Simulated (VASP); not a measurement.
# Driving VASP from ASE on ZrO2

Do runs on ZrO2 driven from ASE scripts give what the hand-typed input gives? All runs use r2SCAN. Left out of this account: 1 further run (self-consistent run: it stopped with no message). The start is a cell from a database of measured crystal structures.

Calculated with VASP 6.6.1; r2SCAN; plane waves and PAW (Zr_sv, O).

**1. Set-up**

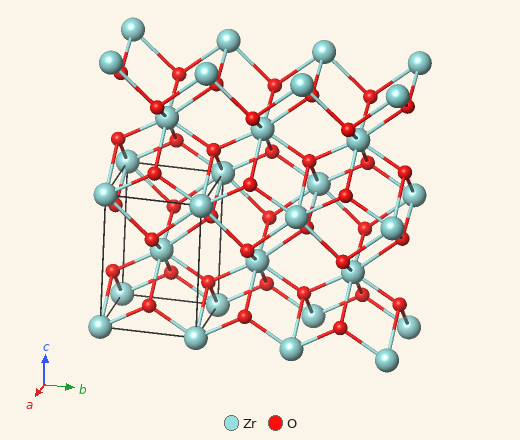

The cell as given, slightly off an axis (zirconium light teal, oxygen red). 1×3×2 cells are drawn. Some periodic images of atoms are drawn too.

**2. Reference run**

A single point writes out density, ELF and potential. r2SCAN adds the kinetic-energy density, costs more than a GGA and is run with LASPH.

Input file INCAR:

```
SYSTEM = ZrO2
PREC = Accurate
ENCUT = 520
EDIFF = 1E-06
NELM = 100
ISMEAR = -1
SIGMA = 0.05
LREAL = .FALSE.
ALGO = Normal
METAGGA = R2SCAN
LASPH = .TRUE.
NBANDS = 30
LORBIT = 11
LWAVE = .FALSE.
LCHARG = .TRUE.
ISIF = 2
LELF = .TRUE.
LVHAR = .TRUE.
```

Input file POSCAR:

```
ZrO2
1.0
    3.5961000000      0.0000000000      0.0000000000
    0.0000000000      3.5961000000      0.0000000000
    0.0000000000      0.0000000000      5.1770000000
Zr O
2 4
Direct
    0.0000000000      0.0000000000      0.0000000000
    0.5000000000      0.5000000000      0.5000000000
    0.0000000000      0.5000000000      0.2030000000
    0.0000000000      0.5000000000      0.7030000000
    0.5000000000      0.0000000000      0.2970000000
    0.5000000000      0.0000000000      0.7970000000
```

Input file KPOINTS:

```
Automatic mesh
0
Gamma
7 7 5
0 0 0
```

The projector-augmented-wave data sets are Zr_sv and O (PBE family, release 64).

Started as:

```sh
$ mpirun -np 4 vasp_std
```

What it wrote:

```text
[banner, memory and clock lines left out]
running    4 mpi-ranks, on    1 nodes
 distrk:  each k-point on    4 cores,    1 groups
 distr:  one band on    1 cores,    4 groups

 POSCAR found type information on POSCAR ZrO
 POSCAR found :  2 types and       6 ions
|                                                                             |
|               ----> ADVICE to this user running VASP <----                  |
|                                                                             |
|     You enforced a specific xc type in the INCAR file but a different       |
|     [... a line on the potential file left out ...]
|     I HOPE YOU KNOW WHAT YOU ARE DOING!                                     |
|                                                                             |

 LDA part: xc-table for (None), standard interpolation
|                                                                             |
|           W    W    AA    RRRRR   N    N  II  N    N   GGGG   !!!           |
|           W    W   A  A   R    R  NN   N  II  NN   N  G    G  !!!           |
|           W    W  A    A  R    R  N N  N  II  N N  N  G       !!!           |
|           W WW W  AAAAAA  RRRRR   N  N N  II  N  N N  G  GGG   !            |
|           WW  WW  A    A  R   R   N   NN  II  N   NN  G    G                |
|           W    W  A    A  R    R  N    N  II  N    N   GGGG   !!!           |
|                                                                             |
|     The number of bands has been changed from the values supplied in        |
|     The orbitals not found in the WAVECAR file will be initialized with     |
|     random numbers, which is usually adequate. For correlated               |
|     calculations, however, you should redo the groundstate calculation.     |
|     I found NBANDS = 30. Now, NBANDS = 32.                                  |
|                                                                             |

 POSCAR, INCAR and KPOINTS ok, starting setup
 FFT: planning ... GRIDC
 FFT: planning ... GRID_SOFT
 FFT: planning ... GRID
 WAVECAR not read
 entering main loop
       N       E                     dE             d eps       ncg     rms          rms(c)
DAV:   1     0.387949997255E+03    0.38795E+03   -0.28031E+04  1920   0.157E+03
DAV:   2    -0.923662390555E+02   -0.48032E+03   -0.45966E+03  2480   0.428E+02
DAV:   3    -0.121645935884E+03   -0.29280E+02   -0.29108E+02  2960   0.971E+01
DAV:   4    -0.123510748709E+03   -0.18648E+01   -0.18615E+01  2864   0.189E+01
DAV:   5    -0.123548651520E+03   -0.37903E-01   -0.37901E-01  2656   0.250E+00    0.377E+01
DAV:   6    -0.913566867170E+02    0.32192E+02   -0.33101E+01  2384   0.438E+01    0.117E+01
DAV:   7    -0.918204497063E+02   -0.46376E+00   -0.35150E+00  2496   0.111E+01    0.623E+00
DAV:   8    -0.920825410151E+02   -0.26209E+00   -0.21839E+00  2120   0.879E+00    0.337E+00
DAV:   9    -0.918746749348E+02    0.20787E+00   -0.77252E-01  2696   0.501E+00    0.649E-01
DAV:  10    -0.918740031514E+02    0.67178E-03   -0.23897E-02  2616   0.825E-01    0.345E-01
DAV:  11    -0.918760548952E+02   -0.20517E-02   -0.22242E-02  2272   0.861E-01    0.329E-01
DAV:  12    -0.918744440329E+02    0.16109E-02   -0.70772E-03  2208   0.465E-01    0.475E-02
DAV:  13    -0.918744293235E+02    0.14709E-04   -0.15223E-04  2344   0.919E-02    0.150E-02
DAV:  14    -0.918744280021E+02    0.13214E-05   -0.83611E-06  2568   0.199E-02    0.944E-03
DAV:  15    -0.918744286760E+02   -0.67396E-06   -0.91567E-07  1520   0.867E-03
   1 F= -.91874429E+02 E0= -.91874429E+02  d E =-.110259E-10
```

It took 2.7 min on 4 MPI ranks of AMD EPYC 7R43, shared host; peak memory 0.44 GiB; 10 min of CPU time.

Lines that name or quote the potential files are left out of all logs, and their timing lines are given in words.

From OUTCAR (step 2):

```text
ion  position               nearest neighbor table
   1  0.000  0.000  0.000-   3 2.08   6 2.08   3 2.08   6 2.08   5 2.37   4 2.37   5 2.37   4 2.37
                             2 3.63   2 3.63   2 3.63   2 3.63   2 3.63   2 3.63   2 3.63   2 3.63
   2  0.500  0.500  0.500-   4 2.08   5 2.08   5 2.08   4 2.08   3 2.37   6 2.37   3 2.37   6 2.37
                             1 3.63   1 3.63   1 3.63   1 3.63   1 3.63   1 3.63   1 3.63   1 3.63
   3  0.000  0.500  0.203-   1 2.08   1 2.08   2 2.37   2 2.37
   4  0.000  0.500  0.703-   2 2.08   2 2.08   1 2.37   1 2.37
   5  0.500  0.000  0.297-   2 2.08   2 2.08   1 2.37   1 2.37
   6  0.500  0.000  0.797-   1 2.08   1 2.08   2 2.37   2 2.37

  LATTYP: Found a simple tetragonal cell.
 ALAT       =     3.5961000000
 C/A-ratio  =     1.4396151386

 Subroutine GETGRP returns: Found 16 space group operations
 (whereof  8 operations were pure point group operations)

The static configuration has the point symmetry D_2d.
 The point group associated with its full space group is D_4h.

 Found     30 irreducible k-points:

   k-points           NKPTS =     30   k-points in BZ     NKDIM =     30   number of bands    NBANDS=     32

   dimension x,y,z NGX =    28 NGY =   28 NGZ =   40
   dimension x,y,z NGXF=    56 NGYF=   56 NGZF=   80

   ENCUT  =  520.0 eV  38.22 Ry    6.18 a.u.   6.69  6.69  9.63*2*pi/ulx,y,z

   NELECT =      48.0000    total number of electrons

 k-points in reciprocal lattice and weights: Automatic mesh
   0.00000000  0.00000000  0.00000000       0.004
   0.14285714  0.00000000  0.00000000       0.016
   0.28571429  0.00000000  0.00000000       0.016
   0.42857143  0.00000000  0.00000000       0.016
   0.14285714  0.14285714  0.00000000       0.016
   0.28571429  0.14285714  0.00000000       0.033
   0.42857143  0.14285714  0.00000000       0.033
   0.28571429  0.28571429  0.00000000       0.016
   0.42857143  0.28571429  0.00000000       0.033
[...]
0.42857143  0.28571429  0.40000000       0.065
   0.42857143  0.42857143  0.40000000       0.033

 average (electrostatic) potential at core
       1 -81.3075       2 -81.3075       3 -70.5138       4 -70.5138       5 -70.5138
       6 -70.5138

 E-fermi :   7.3257

 k-point     1 :       0.0000    0.0000    0.0000
  band No.  band energies     occupation
    ...
     20       4.8478      2.00000
     21       5.6169      2.00000
     22       6.0127      2.00000
     23       6.0147      2.00000
     24       6.0147      2.00000
     25      10.6782      0.00000
     26      11.1741      0.00000
     27      11.7709      0.00000
     28      11.9377      0.00000
     29      13.3377      0.00000
    ...

 k-point     2 :       0.1429    0.0000    0.0000
  band No.  band energies     occupation
    ...
     20       4.7836      2.00000
     21       5.5158      2.00000
     22       5.6495      2.00000
     23       5.9631      2.00000
     24       6.0594      2.00000
     25      11.0056      0.00000
     26      11.2960      0.00000
     27      11.6721      0.00000
     28      11.9571      0.00000
     29      13.4446      0.00000
    ...

 k-point     3 :       0.2857    0.0000    0.0000
  band No.  band energies     occupation
    ...
     20       4.3931      2.00000
     21       4.9140      2.00000
     22       5.3886      2.00000
     23       5.9154      2.00000
     24       6.1157      2.00000
     25      11.3005      0.00000
     26      11.3915      0.00000
     27      11.5898      0.00000
     28      12.0104      0.00000
     29      13.5650      0.00000
    ...

  Total        0.6553335      0.6553335      1.0635910      0.0000000      0.0000000      0.0000000
  in kB       15.6830773     15.6830773     25.4532671      0.0000000      0.0000000      0.0000000
  external PRESSURE =      18.9398072 kB  Pullay stress =       0.0000000 kB

  energy-cutoff  :      520.00
  volume of cell :       66.95
      direct lattice vectors                 reciprocal lattice vectors
     3.596100000  0.000000000  0.000000000     0.278079030  0.000000000  0.000000000
     0.000000000  3.596100000  0.000000000     0.000000000  0.278079030  0.000000000
     0.000000000  0.000000000  5.177000000     0.000000000  0.000000000  0.193162063

 POSITION                                       TOTAL-FORCE (eV/Angst)
 -----------------------------------------------------------------------------------
      0.00000      0.00000      0.00000         0.000000     -0.000000     -0.000000
      1.79805      1.79805      2.58850        -0.000000      0.000000     -0.000000
      0.00000      1.79805      1.05093         0.000000     -0.000000     -0.041709
      0.00000      1.79805      3.63943         0.000000     -0.000000     -0.041709
      1.79805      0.00000      1.53757        -0.000000      0.000000      0.041709
      1.79805      0.00000      4.12607         0.000000     -0.000000      0.041709
 -----------------------------------------------------------------------------------
    total drift:                                0.000000      0.000000      0.000000

  FREE ENERGIE OF THE ION-ELECTRON SYSTEM (eV)
  ---------------------------------------------------
  free  energy   TOTEN  =       -91.8744286760 eV

  energy  without entropy=      -91.8744286760  energy(sigma->0) =      -91.87442868

 total charge
# of ion       s       p       d       tot
------------------------------------------
    1        2.170   6.051   1.307   9.528
    2        2.170   6.051   1.307   9.528
    3        1.571   3.568   0.000   5.139
    4        1.571   3.568   0.000   5.139
    5        1.571   3.568   0.000   5.139
    6        1.571   3.568   0.000   5.139
--------------------------------------------------
tot         10.624  26.375   2.614  39.613

[... 3 further parts left out ...]
```

The gap is read on the k-mesh alone, so it is an upper bound where the band edges lie off the mesh. The PAW data sets were made with PBE, which is usual practice but a small mismatch for other functionals.

This step gave:

- electronic cycles: 15
- electrons: 48
- bands: 32
- irreducible k-points: 30
- symmetry operations: 16
- free energy (TOTEN): -91.8744 eV
- Fermi energy: 7.326 eV
- pressure: 1.894 GPa
- metallic: no
- valence top at k: 0.2857, 0.1429, 0
- conduction bottom at k: 0, 0, 0
- least direct gap at k: 0, 0, 0
- gap on the k-mesh: 4.547 eV
- least direct gap on the k-mesh: 4.663 eV

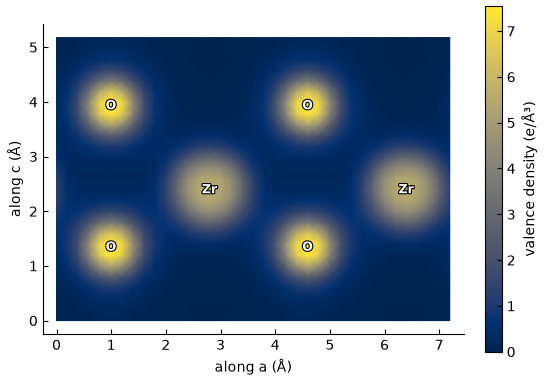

Valence density in the ac plane at fractional y = 0.000, with atoms of Zr and O within 0.2 Å of it. It is the smooth field of the valence electrons, not physical close to the nuclei. The map starts off the cell's origin, so that atoms lie inside it.

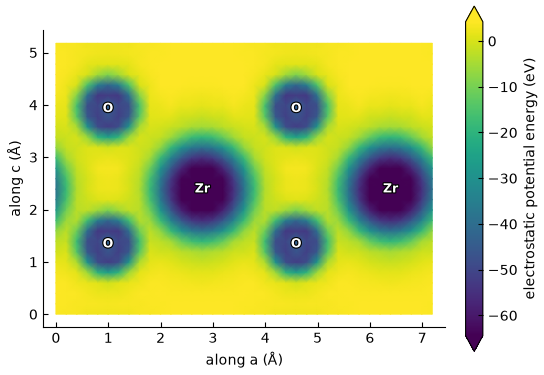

Electrostatic potential energy in the ac plane at fractional y = 0.000, with atoms of Zr and O within 0.2 Å of it. With pseudopotentials it is smooth inside the atoms' cores, unlike the true potential. The map starts off the cell's origin, so that atoms lie inside it.

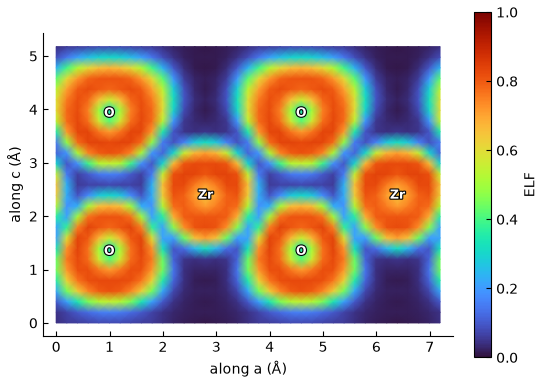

ELF in the ac plane at fractional y = 0.000, with atoms of Zr and O within 0.2 Å of it. It is the smooth field of the valence electrons, not physical close to the nuclei. The map starts off the cell's origin, so that atoms lie inside it.

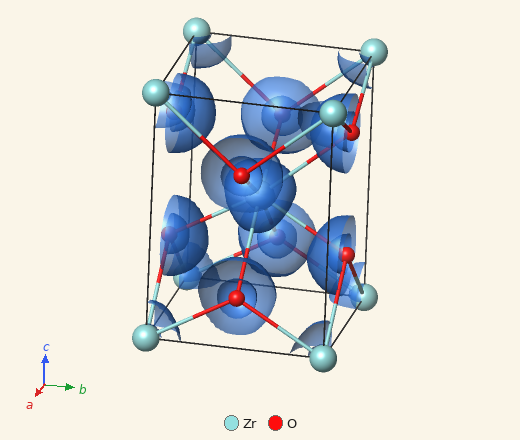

Surface of ELF = 0.76.

The pressure is 1.89 GPa and the largest force 0.042 eV/Å, so the cell is not at a minimum at these settings.

**3. A single point (r2SCAN, through ASE)**

The single point through ASE, with the structure read from an extended xyz file.

Input file run.py:

```python
import numpy as np
from ase.calculators.vasp import Vasp
from ase.io import read
from ase.dft.bandgap import bandgap

atoms = read('ZrO2.xyz')

calc = Vasp(
    xc='r2scan',
    pp='PBE',
    prec='Accurate',
    encut=520,
    ediff=1e-06,
    nelm=100,
    ismear=-1,
    sigma=0.05,
    lreal=False,
    algo='Normal',
    lasph=True,
    nbands=30,
    lorbit=11,
    lwave=False,
    lcharg=False,
    kpar=4,
    isif=2,
    pp_version='64',
    setups={'Zr': '_sv', 'O': ''},
    kpts=(7, 7, 5),
    gamma=True,
    txt='vasp.out',
)
atoms.calc = calc

print("energy (eV):", round(atoms.get_potential_energy(), 6))
print("Fermi level (eV):", round(calc.get_fermi_level(), 4))
print("forces (eV/A):")
print(np.round(atoms.get_forces(), 4))
print("stress (GPa, Voigt, tension positive):", np.round(atoms.get_stress() * 160.21766, 3))
gap, p1, p2 = bandgap(calc, direct=False)
print("gap on the mesh (eV):", round(gap, 4))
```

Input file ZrO2.xyz:

```xyz
6
Lattice="3.5961000000 0.0000000000 0.0000000000 0.0000000000 3.5961000000 0.0000000000 0.0000000000 0.0000000000 5.1770000000" Properties=species:S:1:pos:R:3 pbc="T T T"
Zr     0.0000000000      0.0000000000      0.0000000000
Zr     1.7980500000      1.7980500000      2.5885000000
O      0.0000000000      1.7980500000      1.0509310000
O      0.0000000000      1.7980500000      3.6394310000
O      1.7980500000      0.0000000000      1.5375690000
O      1.7980500000      0.0000000000      4.1260690000
```

Started as:

```sh
$ export ASE_VASP_COMMAND="mpirun -np 4 vasp_std"
$ python run.py
```

What it wrote:

```text
energy (eV): -91.874429
Fermi level (eV): 7.3159
forces (eV/A):
[[ 0.      0.      0.    ]
 [-0.     -0.      0.    ]
 [ 0.     -0.     -0.0416]
 [ 0.      0.     -0.0416]
 [-0.      0.      0.0416]
 [ 0.      0.      0.0416]]
stress (GPa, Voigt, tension positive): [-1.573 -1.573 -2.549 -0.     0.    -0.   ]
gap on the mesh (eV): 4.5471
```

Elapsed: 2.5 min, on 4 MPI ranks; peak memory 0.67 GiB; 9.5 min of CPU time.

ASE turned this into the INCAR:

```
ENCUT = 520.000000
SIGMA = 0.050000
EDIFF = 1.00e-06
ALGO = Normal
METAGGA = R2SCAN
PREC = Accurate
ISIF = 2
ISMEAR = -1
KPAR = 4
LORBIT = 11
NBANDS = 30
NELM = 100
LASPH = .TRUE.
LCHARG = .FALSE.
LWAVE = .FALSE.
LREAL = .FALSE.
```

The KPOINTS that ASE wrote:

```
KPOINTS created by Atomic Simulation Environment
0
Gamma
7 7 5
0 0 0
```

vasp.out:

```text
[banner, memory and clock lines left out]
running    4 mpi-ranks, on    1 nodes
 distrk:  each k-point on    1 cores,    4 groups
 distr:  one band on    1 cores,    1 groups

 POSCAR found type information on POSCAR ZrO
 POSCAR found :  2 types and       6 ions
 [... a notice as in an earlier step ...]

 LDA part: xc-table for (None), standard interpolation
 POSCAR, INCAR and KPOINTS ok, starting setup
 FFT: planning ... GRIDC
 FFT: planning ... GRID_SOFT
 FFT: planning ... GRID
 WAVECAR not read
 entering main loop
       N       E                     dE             d eps       ncg     rms          rms(c)
DAV:   1     0.405583015421E+03    0.40558E+03   -0.28280E+04  1800   0.169E+03
DAV:   2    -0.912583203449E+02   -0.49684E+03   -0.48131E+03  2380   0.449E+02
DAV:   3    -0.121425895483E+03   -0.30168E+02   -0.30025E+02  2644   0.104E+02
DAV:   4    -0.123510103785E+03   -0.20842E+01   -0.20805E+01  2862   0.210E+01
DAV:   5    -0.123548678806E+03   -0.38575E-01   -0.38572E-01  2318   0.252E+00    0.377E+01
DAV:   6    -0.913567213056E+02    0.32192E+02   -0.38156E+01  2192   0.467E+01    0.128E+01
DAV:   7    -0.918210565992E+02   -0.46434E+00   -0.40577E+00  2362   0.121E+01    0.566E+00
DAV:   8    -0.920412327711E+02   -0.22018E+00   -0.22031E+00  2016   0.874E+00    0.288E+00
DAV:   9    -0.918719269092E+02    0.16931E+00   -0.72442E-01  2552   0.484E+00    0.406E-01
DAV:  10    -0.918741870654E+02   -0.22602E-02   -0.47118E-02  2522   0.110E+00    0.281E-01
DAV:  11    -0.918749287603E+02   -0.74169E-03   -0.25119E-03  2348   0.418E-01    0.176E-01
DAV:  12    -0.918744365146E+02    0.49225E-03   -0.21645E-03  2120   0.240E-01    0.322E-02
DAV:  13    -0.918744280996E+02    0.84150E-05   -0.12828E-04  2472   0.638E-02    0.699E-03
DAV:  14    -0.918744292747E+02   -0.11751E-05   -0.41661E-06  2168   0.138E-02    0.699E-03
DAV:  15    -0.918744287952E+02    0.47951E-06   -0.30923E-06  1816   0.119E-02
   1 F= -.91874429E+02 E0= -.91874429E+02  d E =-.132693E-10
```

Parts of OUTCAR (step 3):

```text
 Found     30 irreducible k-points:

   k-points           NKPTS =     30   k-points in BZ     NKDIM =     30   number of bands    NBANDS=     30

   NELECT =      48.0000    total number of electrons

 E-fermi :   7.3159

 k-point     1 :       0.0000    0.0000    0.0000
  band No.  band energies     occupation
    ...
     20       4.8477      2.00000
     21       5.6168      2.00000
     22       6.0125      2.00000
     23       6.0146      2.00000
     24       6.0146      2.00000
     25      10.6783      0.00000
     26      11.1741      0.00000
     27      11.7710      0.00000
     28      11.9378      0.00000
     29      13.3378      0.00000
    ...

 k-point     2 :       0.1429    0.0000    0.0000
  band No.  band energies     occupation
    ...
     20       4.7835      2.00000
     21       5.5157      2.00000
     22       5.6494      2.00000
     23       5.9630      2.00000
     24       6.0592      2.00000
     25      11.0057      0.00000
     26      11.2960      0.00000
     27      11.6721      0.00000
     28      11.9571      0.00000
     29      13.4446      0.00000
    ...

  Total        0.6571491      0.6571491      1.0650763      0.0000000      0.0000000     -0.0000000
  in kB       15.7265255     15.7265255     25.4888139      0.0000000      0.0000000     -0.0000000
  external PRESSURE =      18.9806216 kB  Pullay stress =       0.0000000 kB

 POSITION                                       TOTAL-FORCE (eV/Angst)
 -----------------------------------------------------------------------------------
      0.00000      0.00000      0.00000         0.000000      0.000000      0.000000
      1.79805      1.79805      2.58850        -0.000000     -0.000000      0.000000
      0.00000      1.79805      1.05093         0.000000     -0.000000     -0.041612
      0.00000      1.79805      3.63943         0.000000      0.000000     -0.041612
      1.79805      0.00000      1.53757        -0.000000      0.000000      0.041612
      1.79805      0.00000      4.12607         0.000000      0.000000      0.041612
 -----------------------------------------------------------------------------------
    total drift:                                0.000000      0.000000      0.000000

  FREE ENERGIE OF THE ION-ELECTRON SYSTEM (eV)
  ---------------------------------------------------
  free  energy   TOTEN  =       -91.8744287952 eV

  energy  without entropy=      -91.8744287952  energy(sigma->0) =      -91.87442880

[... 8 parts as in an earlier step ...]

[... 6 further parts left out ...]
```

This step gave:

| Quantity | Value |
| --- | --- |
| bands | 30 |
| Fermi energy | 7.316 eV |
| pressure | 1.898 GPa |
| least direct gap on the k-mesh | 4.664 eV |

The energy equals that of the run typed by hand within 0.01 meV an atom.

(Continued in part 2 of 3.)

[Lines on the potential files, build, host, timing and source positions are cut from VASP's logs without a mark.]

[Logs are printed without paths, hosts, clocks, repeated set-up lines and the standing remarks that a program may print on its own settings, such as how far it seeks lower states.]

[Hosts, paths, dates, database ids (printed as entryN), source tags and the programs' standing remarks are cut or masked in the printed files.]

[A measured line is paired with the nearest computed mode of its activity, which favours agreement.]

[In band tables of VASP the shares of atoms and orbitals are scaled to a sum of 1 inside the atoms' spheres.]
